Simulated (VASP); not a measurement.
# The band structure of GeSb₂Te₄, by element

GeSb₂Te₄, trigonal, space group R3m (No. 160); a = 4.246 Å and c = 42.005 Å. Calculated in VASP with the r²SCAN functional (6 × 6 × 6 k-points). The size of the dots shows how much of each state lies on each element, as shares of the weight projected on atoms.

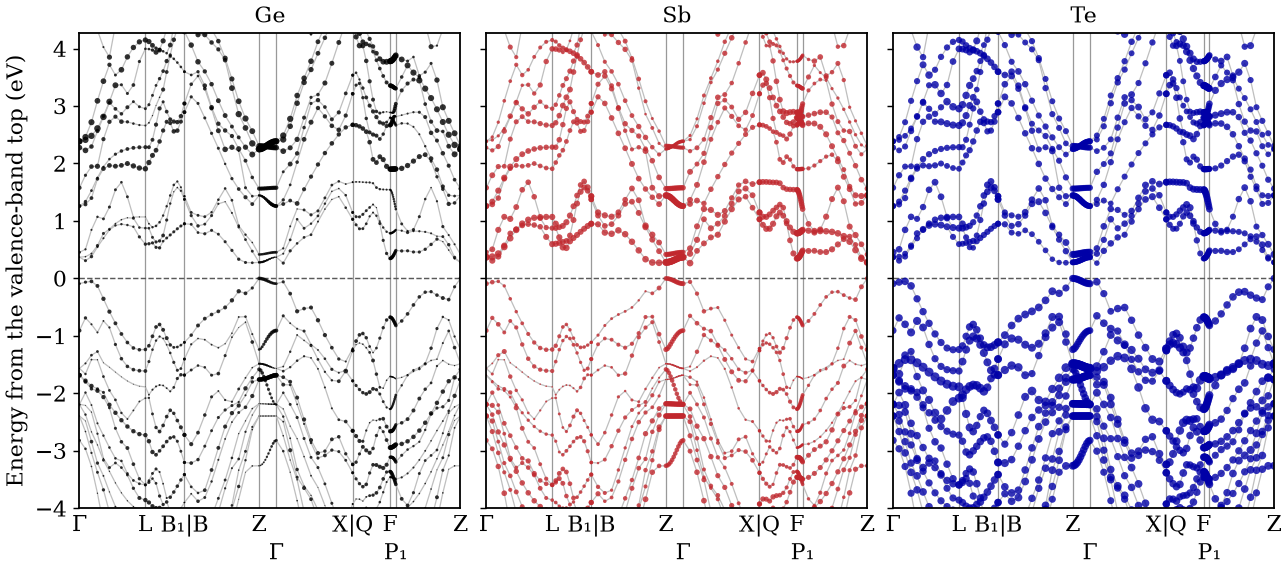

At the valence-band top, at Z, 60 % of the weight lies on Te, 25 % on Sb and 15 % on Ge. At the conduction-band bottom, between Γ and X (about 9 % of the way from Γ), 52 % of the weight lies on Sb, 36 % on Te and 12 % on Ge. Along this path the valence-band top lies at Z and the conduction-band bottom between Γ and X (about 9 % of the way from Γ). The gap between them is 0.27 eV and indirect; the smallest vertical gap is 0.28 eV, at Z. Another minimum, between Z and B (about 9 % of the way from Z), lies only 6 meV higher. The run leaves out spin–orbit coupling, which for Te and Sb splits and shifts bands noticeably. The structure is taken as given: this run doesn't tell whether it is the form that the compound takes at room conditions.

Cost of the run (VASP, SCF and bands, r2SCAN+rVV10, GeSb2Te4, 7 atoms, k-mesh 6×6×6, cutoff 410 eV): 5.4 min of wall time on 4 MPI ranks of Intel Xeon 6975P-C (Granite Rapids), shared host.
